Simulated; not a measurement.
## Single-point calculation, with input and output: CaGa7N8 (charge −1)

CaGa7N8 (defect cell, 16 atoms in the cell, total charge −1), computed with DFT, PBE, plane waves, PAW, no spin polarisation.

The structure derives from a Materials Project entry.

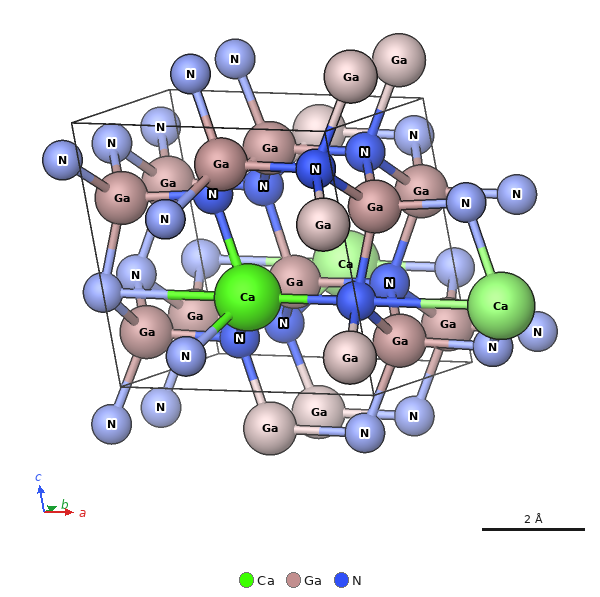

The structure as given in the input (ball-and-stick view of the cell of the calculation, seen slightly off an axis; neighbours outside the cell are drawn fainter).

### Summary

```csv
quantity,value
outcome,converged
electrons treated,142
free energy,−31365.5334 eV
Fermi energy,9.845 eV
gap on the k-point mesh,1.53 eV
largest force (length of the vector),0.011 eV/Å
hardware,"4 threads of Intel Xeon @ 2.70GHz, 189 GiB of memory available, shared host"
wall time,20 s (CPU time 74 s)
peak memory,0.88 GiB
```

### Notes

Settings chosen away from the usual ones: kpoints.mp_grid.grid set to [4, 4, 4] (from [3, 3, 3]); scf.occupations.width removed; scf.occupations.method set to tetrahedron_uncorrected (from gaussian); accuracy set to medium; basis.ecutwfc removed.

### Input
```yaml
crystal:
  lattice:
    - [0.0, 0.0, 5.2431684676]
    - [-6.4367416399, 0.0, 0.0]
    - [3.2183708199, -5.5743817777, 0.0]
  atoms:
    - { symbol: Ca, position: [0.5035922231, 0.1654118798, 0.3349395475] }
    - { symbol: Ga, position: [0.4932554261, 0.1700734587, 0.8372892218] }
    - { symbol: Ga, position: [0.4932454022, 0.6630695984, 0.3302924962] }
    - { symbol: Ga, position: [0.493260992, 0.6630557288, 0.8373042825] }
    - { symbol: Ga, position: [1.0046724787, 0.3346926122, 0.1656820264] }
    - { symbol: Ga, position: [1.0046874025, 0.3346840696, 0.6735399085] }
    - { symbol: Ga, position: [1.0046802626, 0.8268313319, 0.1656911212] }
    - { symbol: Ga, position: [0.9946118164, 0.8320627186, 0.6683040118] }
    - { symbol: "N", position: [0.9315835684, 0.1654027509, 0.3349649221] }
    - { symbol: "N", position: [0.8687874793, 0.1631828532, 0.83385548] }
    - { symbol: "N", position: [0.868773173, 0.666510227, 0.3371828994] }
    - { symbol: "N", position: [0.8687926149, 0.6665047692, 0.8338690179] }
    - { symbol: "N", position: [0.3648619148, 0.3473879412, 0.1529593844] }
    - { symbol: "N", position: [0.3648831164, 0.3473689992, 0.6988920351] }
    - { symbol: "N", position: [0.364877769, 0.8014541154, 0.1529835044] }
    - { symbol: "N", position: [0.3712027346, 0.8320649837, 0.6682973681] }
  host:
    lattice:
      - [3.2183708199, 0.0, 0.0]
      - [-1.60918541, 2.7871908889, 0.0]
      - [0.0, 0.0, 5.2431684676]
    atoms:
      - { symbol: Ga, position: [0.6666666667, 0.3333333333, 0.499134868] }
      - { symbol: Ga, position: [0.3333333333, 0.6666666667, 0.999134868] }
      - { symbol: "N", position: [0.6666666667, 0.3333333333, 0.875865132] }
      - { symbol: "N", position: [0.3333333333, 0.6666666667, 0.375865132] }
total_charge: -1
basis:
  xc_grid: 2
kpoints:
  mp_grid: { grid: [4, 4, 4], shift: [0.0, 0.0, 0.0] }
hamiltonian:
  xc: pbe
scf:
  occupations: { method: tetrahedron_uncorrected }
output:
  forces: true
  eigenvalues: true
accuracy: medium
```

Run as:
```bash
dft run input.yaml --threads 4 --pin off --max-ram 8192MiB --backend cpu --events-out ev --progress --plain --runs-dir out
```

### Log
```
Warning: at least one further symmetry operation maps every atom of the structure, as the run holds it, onto an atom to within 2.19e-5 (fractional), and is not used: no operation is sought that the atoms, as the run holds them, miss by more than 2.00e-5, twice crystal.symmetry.tolerance (1.0e-5). The run uses 1 unitary operations. The run imposes no operation that its atoms and lattice do not hold. Figures that only the operations left out would make equal are not made equal, and some can differ by far more than the structure misses those operations by: interpolated phonon frequencies and what the tetrahedron methods give by atom among them (crystal.symmetry.tolerance lists what is known). If the more symmetric structure is meant (of a frozen-density pass: in the run whose state it reads), write the positions to more decimals or symmetrise them. If the atoms are displaced on purpose, the operation is rightly left out
band count auto-derived: 88 (N_el = 142.0; filled up to band 71; 87 by the electrons, moments and atoms)
Engine: dft, x86_64-unknown-linux-gnu
Pseudopotentials: kind: paw
Pseudopotential: Ca, paw, valence charge 10, recommended cutoff 420 eV (normal), Ca.paw
Pseudopotential: Ga, paw, valence charge 13, recommended cutoff 420 eV (normal), Ga.paw
Pseudopotential: N, paw, valence charge 5, recommended cutoff 420 eV (normal), N.paw
Functional definition: PBE
  parameter kappa = 0.804
  parameter beta = 0.06672455060314922
  exchange = pbe_x(kappa = kappa, mu = beta*pi^2/3)
  correlation = pbe_c(beta = beta)
Crystal: 16 atoms, lattice volume = 188.129 Å³
Basis set: ecut = 420 eV, 3713 PW (Γ), exchange–correlation on 72×90×90 points (8 copies of the dense FFT grid, shifted against one another)
Bands: 88, of which v1, the nominal top of the filled ones, is band 71 counted from 1 (70 counted from 0)
Symmetry: 1 space group operations
Space group: P1 (ITA 1), of the structure as read, at distance tolerance 5.7e-5 Å
k-points: 36 of 64 (time reversal used)
Non-local potential: Ca, projectors of the file, l = 0: 3, l = 1: 2, l = 2: 2
Non-local potential: Ga, projectors of the file, l = 0: 2, l = 1: 2, l = 2: 3, l = 3: 1
Non-local potential: N, projectors of the file, l = 0: 2, l = 1: 2, l = 2: 1
PAW form: soft (Blöchl's): semilocal exchange-correlation on the pseudo side does not see the compensation charge
PAW one-centre angular grid: Ca, 110 points (default); XC on 64 Gauss nodes
PAW one-centre angular grid: Ga, 590 points (default); XC on 64 Gauss nodes
PAW one-centre angular grid: N, 110 points (default); XC on 64 Gauss nodes
Initial density: superposition of atomic densities (neutral atoms scaled as one to the charged cell's electrons: chi_scale 0, normalization atom), corrected by the library's trained network
Initial wavefunctions: pseudopotential atomic-orbital guess
Functional: x = pbe(κ = 0.804, μ = 0.2195149727645171), c = pbe(β = 0.06672455060314922)
SCF iter   1: F=—  HF=-31366.017254 eV  |F-HF|=—  |Δ(HF+E_count)|=         —  Δρ=3.09e-2  dr2=1.07e0  ethr=1.77e-3  ⟨swp⟩=6.1  Hψ=12123  notcnv=0  defer=159
preconditioner: auto → Resta (q_TF=auto, 2.603 Å⁻¹)  ε∞=5.0  [insulator: Δε(μ)=1.672 eV  Ē_g=15.934 eV  n_scr=58 (ndim 8)  ℏωp=32.0 eV  f_vac=0.012  ε∞_Penn≈5.0]
SCF iter   2: F=—  HF=-31365.617861 eV  |F-HF|=—  |Δ(HF+E_count)|=   3.99e-1  Δρ=9.39e-3  dr2=1.31e-1  ethr=7.55e-4  ⟨swp⟩=2.0  Hψ=6006  notcnv=0  defer=402
SCF iter   3: F=—  HF=-31365.541337 eV  |F-HF|=—  |Δ(HF+E_count)|=   7.65e-2  Δρ=4.76e-3  dr2=4.47e-2  ethr=9.22e-5  ⟨swp⟩=2.1  Hψ=5303  notcnv=0  defer=402
SCF iter   4: F=—  HF=-31365.530708 eV  |F-HF|=—  |Δ(HF+E_count)|=   1.06e-2  Δρ=1.49e-3  dr2=3.21e-3  ethr=3.14e-5  ⟨swp⟩=2.1  Hψ=5337  notcnv=0  defer=402
SCF iter   5: F=—  HF=-31365.533534 eV  |F-HF|=—  |Δ(HF+E_count)|=   2.83e-3  Δρ=8.04e-4  dr2=1.13e-3  ethr=2.26e-6  ⟨swp⟩=3.1  Hψ=5590  notcnv=0  defer=402
SCF iter   6: F=—  HF=-31365.533305 eV  |F-HF|=—  |Δ(HF+E_count)|=   2.29e-4  Δρ=1.49e-4  dr2=4.97e-5  ethr=7.99e-7  ⟨swp⟩=2.1  Hψ=4100  notcnv=0  defer=402
SCF iter   7: F=—  HF=-31365.533442 eV  |F-HF|=—  |Δ(HF+E_count)|=   1.37e-4  Δρ=5.89e-5  dr2=6.22e-6  ethr=3.50e-8  ⟨swp⟩=3.0  Hψ=5961  notcnv=0  defer=402
SCF iter   8: F=—  HF=-31365.533444 eV  |F-HF|=—  |Δ(HF+E_count)|=   2.07e-6  Δρ=2.60e-5  dr2=1.19e-6  ethr=4.38e-9  ⟨swp⟩=3.0  Hψ=5554  notcnv=0  defer=402
SCF iter   9: F=-31365.533444 eV  HF=-31365.533444 eV  |F-HF|=3.97e-8  |Δ(HF+E_count)|=   5.10e-9  Δρ=7.46e-6  dr2=8.74e-8  ethr=7.04e-11  ⟨swp⟩=7.3  Hψ=17267  notcnv=0
SCF 1 converged in 9 iterations: F = -31365.533444 eV  dr2 = 8.74e-8
  greatest PAW one-centre occupation: 0.996 electrons in one spin orbital (limit 2), on the Ca atom at site 0 (counted from 0), in its partial waves of l = 0
```

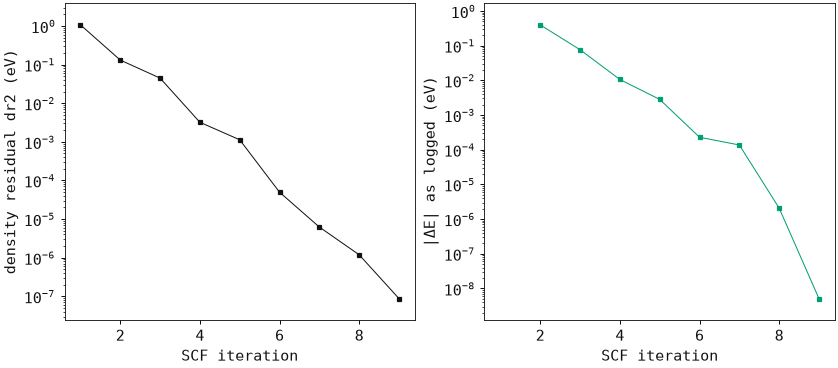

Convergence of the self-consistent field: density residual dr2 and size of the energy change against the SCF iteration. The residual falls at every step.

```
SCF converged after 9 iterations
Free energy (F): -31365.533444 eV
Harris-Foulkes:  -31365.533444 eV  (|F-HF|=3.97e-8)
Internal energy: -31365.533444 eV  (E = F + TS)
E sigma→0 (E₀):  -31365.533444 eV
Fermi energy:    9.845267 eV
--- Per-component energies (eV) ---
  E_band       = -127.892380
  E_kinetic    = 2168.062802
  E_local      = -14804.510247  (includes V_loc(G=0)·N_el)
  E_nonlocal   = 3434.047113
  E_hartree    = 6712.584432
  E_xc         = -1114.114846
  E_vxc        = -1206.451349  (∫ρ·V_xc dr)
  E_paw        = -15828.438006  (= ΣΔE_a)
  E_vpaw       = -3144.209295  (= ΣTr[D̂ρ^β])
  E_aug_tail   = 0.000238  (compensation charges beyond the density's cutoff)
  E_ewald      = -11933.164931
  E_smearing   = -0.000000  (= −TS)
  E_closure    = -0.000000  (closes the sum)
  E_deformation_potential = -18.182713  (in the stress; not in F)
  Σ components = -31365.533444   (vs F -31365.533444, Δ=0.00e0)
--- Forces (eV/Å), atoms counted from 1 ---
  atom   1  Ca     0.00022463     0.00011058    -0.01070431
  atom   2  Ga    -0.00052289     0.00048669    -0.00051174
  atom   3  Ga    -0.00038904     0.00075525    -0.00058542
  atom   4  Ga    -0.00008508     0.00028943    -0.00066911
  atom   5  Ga     0.00495714    -0.00235475    -0.00167606
  atom   6  Ga    -0.00015076     0.00597221    -0.00210145
  atom   7  Ga    -0.00518975    -0.00240307    -0.00164129
  atom   8  Ga    -0.00005830    -0.00000047     0.00243394
  atom   9  N     -0.00003857    -0.00030327     0.00341802
  atom  10  N     -0.00225307    -0.00149585     0.00205665
  atom  11  N      0.00021797     0.00231193     0.00286894
  atom  12  N      0.00206421    -0.00096454     0.00201099
  atom  13  N     -0.00084158    -0.00034299     0.00172615
  atom  14  N      0.00024894    -0.00207116     0.00193135
  atom  15  N      0.00162040     0.00010072     0.00156149
  atom  16  N      0.00019545    -0.00009132    -0.00008465
  max |Σ_I F_I| component: 3.35e-5 eV/Å
--- Band table (eV; the first three rows and the last of 36) ---
  k-point 0: bands = ["-27.6887", "-9.1641", "-9.1641", "-9.0314", "-6.2458", "-5.5960", "-5.5960", "-5.5292", "-5.2869", "-5.0811", "-5.0811", "-5.0786", "-4.1776", "-4.1776", "-4.1770", "-4.1770", "-4.1515", "-3.9981", "-3.9795", "-3.9795", "-3.9428", "-3.9416", "-3.9416", "-3.9030", "-3.8979", "-3.8979", "-3.8484", "-3.8484", "-3.8169", "-3.8169", "-3.8028", "-3.7757", "-3.7757", "-3.7750", "-3.7415", "-3.7415", "-3.7217", "-3.6784", "-3.6725", "-3.6725", "-2.6012", "-2.6011", "-2.5346", "-2.2756", "-2.0539", "-1.6490", "-1.6489", "2.7172", "3.0203", "3.0205", "3.4172", "4.2923", "4.2924", "5.2952", "5.2953", "5.7467", "6.7859", "6.8468", "6.8470", "7.2812", "7.5962", "7.5963", "8.3719", "8.3720", "8.5774", "8.6486", "9.0660", "9.0662", "9.5281", "9.7368", "9.7370", "11.3789", "13.5824", "13.9927", "13.9928", "14.7144", "14.9810", "14.9813", "15.3255", "15.3350", "15.3351", "17.1127", "17.1129", "17.2861", "18.0488", "18.0489", "18.2187", "18.7111"]
  k-point 1: bands = ["-27.6887", "-9.1788", "-9.1675", "-9.0306", "-6.1115", "-5.6421", "-5.5908", "-5.5094", "-5.2681", "-5.0913", "-5.0710", "-5.0691", "-4.1788", "-4.1744", "-4.1638", "-4.1584", "-4.1346", "-4.0053", "-3.9805", "-3.9648", "-3.9459", "-3.9373", "-3.9329", "-3.9047", "-3.8981", "-3.8825", "-3.8530", "-3.8429", "-3.8266", "-3.8228", "-3.8158", "-3.7964", "-3.7806", "-3.7565", "-3.7525", "-3.7409", "-3.7375", "-3.6920", "-3.6885", "-3.6717", "-3.1356", "-2.6530", "-2.5492", "-2.2351", "-1.9346", "-1.5842", "-1.5514", "2.8199", "3.2453", "3.2777", "3.8736", "4.4001", "4.6673", "4.9393", "5.2909", "5.9965", "6.3189", "6.3919", "7.0302", "7.0522", "7.5703", "7.6978", "7.7447", "8.0326", "8.1702", "8.4464", "8.7792", "8.9845", "9.3124", "9.5865", "9.7883", "12.4212", "14.0657", "14.5311", "14.6638", "15.0033", "15.1657", "15.1676", "15.4256", "15.6795", "15.7684", "17.0659", "17.2088", "17.3077", "17.6701", "17.9001", "17.9591", "18.3311"]
  k-point 2: bands = ["-27.6887", "-9.1931", "-9.1709", "-9.0300", "-5.8958", "-5.7598", "-5.5855", "-5.4932", "-5.2415", "-5.1090", "-5.0607", "-5.0592", "-4.1811", "-4.1707", "-4.1491", "-4.1306", "-4.1192", "-4.0093", "-3.9673", "-3.9535", "-3.9414", "-3.9271", "-3.9232", "-3.8949", "-3.8819", "-3.8595", "-3.8543", "-3.8512", "-3.8376", "-3.8313", "-3.8144", "-3.8119", "-3.7975", "-3.7580", "-3.7488", "-3.7373", "-3.7237", "-3.7078", "-3.6750", "-3.6708", "-3.6267", "-2.6971", "-2.6286", "-2.1317", "-1.9167", "-1.5282", "-1.5276", "3.0405", "3.4735", "3.5982", "4.3255", "4.3630", "5.0389", "5.3125", "5.4168", "5.8194", "5.8687", "6.1195", "6.4352", "6.6790", "7.3087", "7.4952", "7.5165", "7.5359", "8.1466", "8.3880", "8.8729", "8.9462", "9.0858", "9.5618", "9.8295", "13.5073", "13.9735", "14.7756", "14.8908", "15.0643", "15.7410", "15.9930", "16.0826", "16.1970", "16.2236", "16.8381", "17.1784", "17.2752", "17.3312", "17.6866", "17.7894", "17.8643"]
  k-point 35: bands = ["-27.6884", "-9.1830", "-9.1639", "-9.1043", "-5.6985", "-5.6162", "-5.5366", "-5.5213", "-5.1900", "-5.0950", "-5.0422", "-4.9547", "-4.1766", "-4.1700", "-4.1519", "-4.1450", "-4.1161", "-3.9835", "-3.9594", "-3.9568", "-3.9395", "-3.9308", "-3.9180", "-3.9168", "-3.9027", "-3.8952", "-3.8717", "-3.8559", "-3.8413", "-3.8088", "-3.8005", "-3.7922", "-3.7808", "-3.7651", "-3.7594", "-3.7407", "-3.7390", "-3.7187", "-3.6782", "-3.3427", "-3.1964", "-3.1940", "-2.9561", "-2.4957", "-2.2700", "-1.9264", "-1.7235", "3.3999", "3.4366", "3.6349", "4.3216", "4.7337", "4.9205", "5.0636", "5.8578", "6.0069", "6.4852", "6.6231", "6.9550", "7.2604", "7.3646", "7.6531", "7.6741", "7.9684", "7.9815", "8.0285", "8.0932", "8.1286", "8.8529", "9.7126", "9.8450", "14.1653", "14.4252", "14.5451", "14.7416", "14.8297", "15.3548", "15.6911", "15.8442", "16.3693", "16.4281", "16.8043", "16.8654", "16.9504", "17.0768", "17.5053", "17.6142", "17.8366"]
```

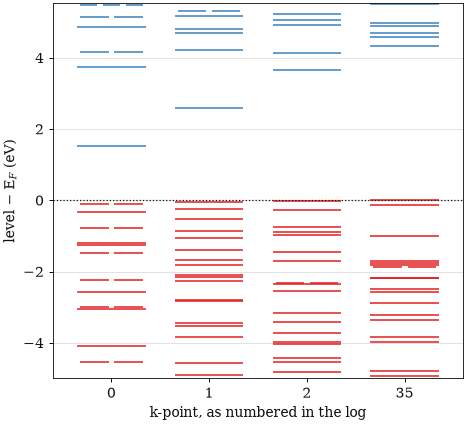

Kohn–Sham levels near the Fermi level (dotted) at the few k-points that the log prints; levels within 0.02 eV of each other stand side by side. Among these points the highest filled and lowest empty levels are 1.53 eV apart, which is the gap on the mesh.
